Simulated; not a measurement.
# H4MoN2O2: reading failed and doubtful runs

3 inputs were typed for H4MoN2O2. Each is run as it stands; the log then has to tell whether the result can be used.

Computed with an electronic-structure code, Gaussian basis. Level: the settings change from run to run.

1 further run of the same task is left out (for a known fault of the program).

### Step 1. The molecule

The structure was relaxed beforehand with PBE0-D4 in a triple-zeta def2 set. Mo takes a core potential in def2 sets; no spin-orbit term is included.

SMILES `[NH]=[Mo](=[NH])([OH])[OH]`, 9 atoms, charge 0, spin multiplicity 1.

Atoms are counted from 1 here; the program's logs count them from 0.

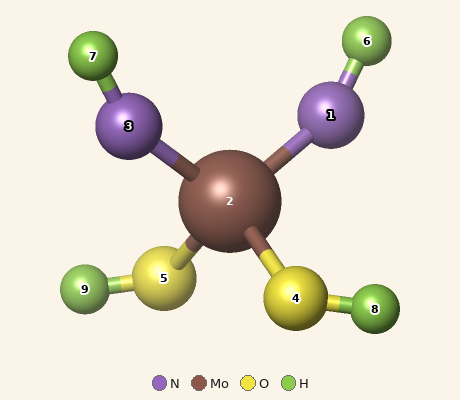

The geometry (nitrogen purple, molybdenum brown, oxygen yellow, hydrogen green); atoms are numbered from 1 in the order of the file.

### Step 2. Attempt 1

in.yaml

```yaml
crystal:
  periodic: [false, false, false]
  atoms:
    - {symbol: N, position_ang: [-0.902393, 0.037233, -1.461564]}
    - {symbol: Mo, position_ang: [0.079699, -0.091834, 0.109006]}
    - {symbol: N, position_ang: [1.561110, 0.535695, 0.062557]}
    - {symbol: O, position_ang: [-0.041879, -1.603869, 0.818867]}
    - {symbol: O, position_ang: [-0.967881, 1.151642, 0.860463]}
    - {symbol: H, position_ang: [-0.462153, 0.042891, -2.499281]}
    - {symbol: H, position_ang: [2.560698, 0.872945, -0.270442]}
    - {symbol: H, position_ang: [-0.629065, -2.529962, 0.336529]}
    - {symbol: H, position_ang: [-0.757645, 1.815822, 1.788588]}
basis:
  gaussian: {orbitals: def2-SVP}
total_charge: -1
magnetization: {spin_polarized: true, initial_magnetization: 1}
hamiltonian: {xc: {name: PBE0}}
relax: {f_tol: 0.0001, max_steps: 3}
output: {forces: true}
```

Command:

```bash
$ dft run in.yaml --threads 4 --pin off --events-out ev --progress --plain --max-ram 10444MiB
```

What it wrote:

```text
Functional definition: PBE0
  name "PBE0"
  cite "Adamo & Barone, J. Chem. Phys. 110, 6158 (1999) doi:10.1063/1.478522"
  cite "Perdew, Burke & Ernzerhof, Phys. Rev. Lett. 77, 3865 (1996) doi:10.1103/PhysRevLett.77.3865"
  parent pbe
  parameter a = 0.25
  parameter kappa = 0.804
  parameter beta = 0.06672455060314922
  exchange = (1 - a)*pbe_x(kappa = kappa, mu = beta*pi^2/3) + a*exact_x
  correlation = pbe_c(beta = beta)
1197 factors; integrals over basis functions are off by at most 3.4e-4 eV
mean field evaluation 1: about -8966.9745 eV, gradient 5.4e1 eV
mean field evaluation 2: about -8873.9722 eV, gradient 1.4e2 eV
mean field evaluation 4: about -8978.6984 eV, gradient 1.0e1 eV
mean field evaluation 8: about -8979.1182 eV, gradient 3.4e-1 eV
mean field evaluation 16: about -8979.2111 eV, gradient 1.8e-2 eV
mean field evaluation 32: about -8979.2111 eV, gradient 8.3e-5 eV
mean field -8979.21114265 eV, -329.9799231643 hartree, gradient 1.9e-5 eV, S^2 0.754625; 6 other end points of the search recorded, 0 dependent functions left out
the calculation of the forces begins
reference -8979.21119272 eV, -329.9799250044 hartree; 25, 24 occupied and 82, 83 virtual orbitals, 1197 factors
relax step   1: F+E_penalty+E_count = -8979.21114265 eV  Δ(F+E_penalty+E_count) = +0.000e0 eV  max|allowed force component| = 1.171e1 eV/Å  Δτ_max = 0.0000 Å  (121 SCF iters, accepted)
these checks for a lower state are left out or cut short: starts, cluster_reference, orbital_swaps, neighbouring_geometries, increment
1197 factors; integrals over basis functions are off by at most 2.7e-4 eV
mean field evaluation 64: about -8982.0619 eV, gradient 2.2e-5 eV
mean field -8982.06186811 eV, -330.0846853928 hartree, gradient 2.2e-5 eV, S^2 0.757337; 0 other end points of the search recorded, 0 dependent functions left out
the calculation of the forces begins
reference -8982.06191880 eV, -330.0846872556 hartree; 25, 24 occupied and 82, 83 virtual orbitals, 1197 factors
relax step   2: F+E_penalty+E_count = -8982.06186811 eV  Δ(F+E_penalty+E_count) = -2.851e0 eV  max|allowed force component| = 4.322e0 eV/Å  Δτ_max = 0.1972 Å  (61 SCF iters, accepted)
these checks for a lower state are left out or cut short: starts, cluster_reference, orbital_swaps, neighbouring_geometries, increment
1197 factors; integrals over basis functions are off by at most 2.3e-4 eV
mean field -8983.14867894 eV, -330.1246249540 hartree, gradient 1.8e-5 eV, S^2 0.755524; 0 other end points of the search recorded, 0 dependent functions left out
the calculation of the forces begins
reference -8983.14872989 eV, -330.1246268266 hartree; 25, 24 occupied and 82, 83 virtual orbitals, 1197 factors
relax step   3: F+E_penalty+E_count = -8983.14867894 eV  Δ(F+E_penalty+E_count) = -1.087e0 eV  max|allowed force component| = 3.144e0 eV/Å  Δτ_max = 0.1984 Å  (57 SCF iters, accepted)
Error: geometry relaxation did not converge after 3 steps: max|allowed force component| = 3.14e0 eV/Å (threshold 1.0e-4). Raise `relax.max_steps` over both its present limit and 3, loosen `relax.f_tol`, or start from a geometry closer to equilibrium. Where this run's directory can be resumed (`checkpoint.write`), a resume goes on for up to `relax.max_steps` more
```

Wall time 13 s (4 threads of Arm Neoverse V1, shared host).

Diagnosis: The run did not converge. The relaxation is allowed too few steps for its threshold. The start was also shaken off the relaxed geometry, so there is far to go. It also asks for charge -1 and multiplicity 2, another species or state than the molecule above. Its coordinates are also moved off the relaxed structure. To mend it, raise relax.max_steps, and set charge and spin to those of the species named.

### Step 3. Attempt 2

in.yaml

```yaml
crystal:
  periodic: [true, true, true]
  atoms:
    - {symbol: N, position_ang: [-0.620523, -0.102650, -1.529114]}
    - {symbol: Mo, position_ang: [-0.060788, -0.039638, 0.101252]}
    - {symbol: N, position_ang: [1.561612, 0.540477, 0.185526]}
    - {symbol: O, position_ang: [-0.079932, -1.786085, 0.829621]}
    - {symbol: O, position_ang: [-1.191616, 1.147173, 1.046610]}
    - {symbol: H, position_ang: [-0.533430, 0.016869, -2.528486]}
    - {symbol: H, position_ang: [2.426976, 0.885334, -0.205495]}
    - {symbol: H, position_ang: [-0.615774, -2.457830, 0.401194]}
    - {symbol: H, position_ang: [-0.798224, 1.750149, 1.681893]}
basis:
  gaussian: {orbitals: STO-3G}
hamiltonian: {xc: {name: wB97}}
output: {forces: true}
```

Same command.

What it wrote:

```text
Error: YAML parse error: error: line 2 column 3: crystal: missing field `lattice` (a structure is typed as `lattice` and `atoms`, a molecule's as `atoms` in Å alone, or read from a run's directory, `checkpoint`)
 --> <input>:2:3
  |
1 | crystal:
2 |   periodic: [true, true, true]
  |   ^ crystal: missing field `lattice` (a structure is typed as `lattice` and `atoms`, a molecule's as `atoms` in Å alone, or read from a run's directory, `checkpoint`)
3 |   atoms:
4 |     - {symbol: N, position_ang: [-0.620523, -0.102650, -1.529114]}
  |
```

It took 0.05 s on 4 threads of Arm Neoverse V1, shared host.

What is wrong: The program refused the input. The molecule is marked periodic without a cell. To mend it, set periodic to false, or give a lattice.

### Step 4. Attempt 3

in.yaml

```yaml
crystal:
  periodic: [false, false, false]
  atoms:
    - {symbol: N, position_ang: [-1.319580, -0.307292, -3.478792]}
    - {symbol: Mo, position_ang: [-0.028358, -0.138142, 0.357932]}
    - {symbol: N, position_ang: [3.697854, 1.162314, 0.458501]}
    - {symbol: O, position_ang: [-0.049133, -4.106320, 2.021932]}
    - {symbol: O, position_ang: [-2.719633, 2.256292, 2.165624]}
    - {symbol: H, position_ang: [-1.270544, 0.451201, -5.611612]}
    - {symbol: H, position_ang: [5.474111, 2.003355, -0.351814]}
    - {symbol: H, position_ang: [-1.184262, -5.391036, 1.086806]}
    - {symbol: H, position_ang: [-2.001548, 3.826286, 3.378588]}
basis:
  gaussian: {orbitals: def2-SVP}
hamiltonian: {xc: {name: LC-wPBE}}
output: {forces: true}
```

Launched as before.

What it wrote (excerpt; [...] marks lines left out):

```text
Functional definition: LC-wPBE
  name "LC-wPBE"
  cite "Vydrov & Scuseria, J. Chem. Phys. 125, 234109 (2006) doi:10.1063/1.2409292"
  cite "Heyd & Scuseria, J. Chem. Phys. 120, 7274 (2004) doi:10.1063/1.1668634"
  cite "Ernzerhof & Perdew, J. Chem. Phys. 109, 3313 (1998) doi:10.1063/1.476928"
  cite "Perdew, Burke & Ernzerhof, Phys. Rev. Lett. 77, 3865 (1996) doi:10.1103/PhysRevLett.77.3865"
  parent pbe
[...]
1165 factors; their error is unknown
341 factors; integrals over basis functions are off by at most 9.7e-5 eV
[...]
mean field -8935.90028380 eV, -328.3882784588 hartree, gradient 4.2e-6 eV, S^2 0.000000; 6 other end points of the search recorded, 0 dependent functions left out
[...]
reference -8935.90028381 eV, -328.3882784593 hartree; 24, 24 occupied and 83, 83 virtual orbitals, 1165 factors
Total energy: -8935.90028381 eV, -328.3882784593 hartree
Atom 0 at    -1.319580    -0.307292    -3.478792 Å, force     0.087028     1.130184    -3.110096 eV/Å
Atom 1 at    -0.028358    -0.138142     0.357932 Å, force    -0.799796    -0.129608     0.895136 eV/Å
Atom 2 at     3.697854     1.162314     0.458501 Å, force     3.065653     1.461598    -1.410029 eV/Å
Atom 3 at    -0.049133    -4.106320     2.021932 Å, force    -2.411864    -1.836834    -2.417901 eV/Å
Atom 4 at    -2.719633     2.256292     2.165624 Å, force     2.027744     1.964084     1.496610 eV/Å
Atom 5 at    -1.270544     0.451201    -5.611612 Å, force    -0.039353    -1.140662     3.313619 eV/Å
Atom 6 at     5.474111     2.003355    -0.351814 Å, force    -3.280114    -1.541226     1.436135 eV/Å
Atom 7 at    -1.184262    -5.391036     1.086806 Å, force     2.475446     2.930633     1.987722 eV/Å
Atom 8 at    -2.001548     3.826286     3.378588 Å, force    -1.124744    -2.838170    -2.191196 eV/Å
Dipole moment:     1.703122     0.855548    -2.271941 e Å
```

Run time: 15 s. Hardware: 4 threads of Arm Neoverse V1, shared host.

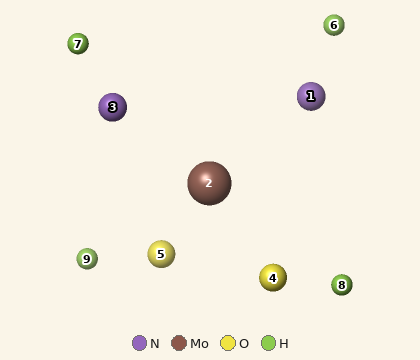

The geometry of this input.

What is wrong: The run converged, but a converged run isn't a right one. The geometry is stretched to more than twice its size. The shortest distance is 1.95 Å (O4–H8), against 0.96 Å in the relaxed molecule. Its coordinates are also moved off the relaxed structure. Its energy is no property of the relaxed molecule. Fix: use the relaxed coordinates.

### Step 5. Summary

```
attempt             level          ended                                                      cause    time
      1     PBE0/def2-SVP  not converged  the relaxation is allowed too few steps for its threshold    13 s
      2       wB97/STO-3G        refused             the molecule is marked periodic without a cell  0.05 s
      3  LC-wPBE/def2-SVP      converged      the geometry is stretched to more than twice its size    15 s
```

In words: 1 not converged, 1 refused, 1 converged. A refusal costs next to no computing time. The dangerous case is the input that converges on a wrong geometry, charge, spin, basis or grid: often only a look at the input shows it.
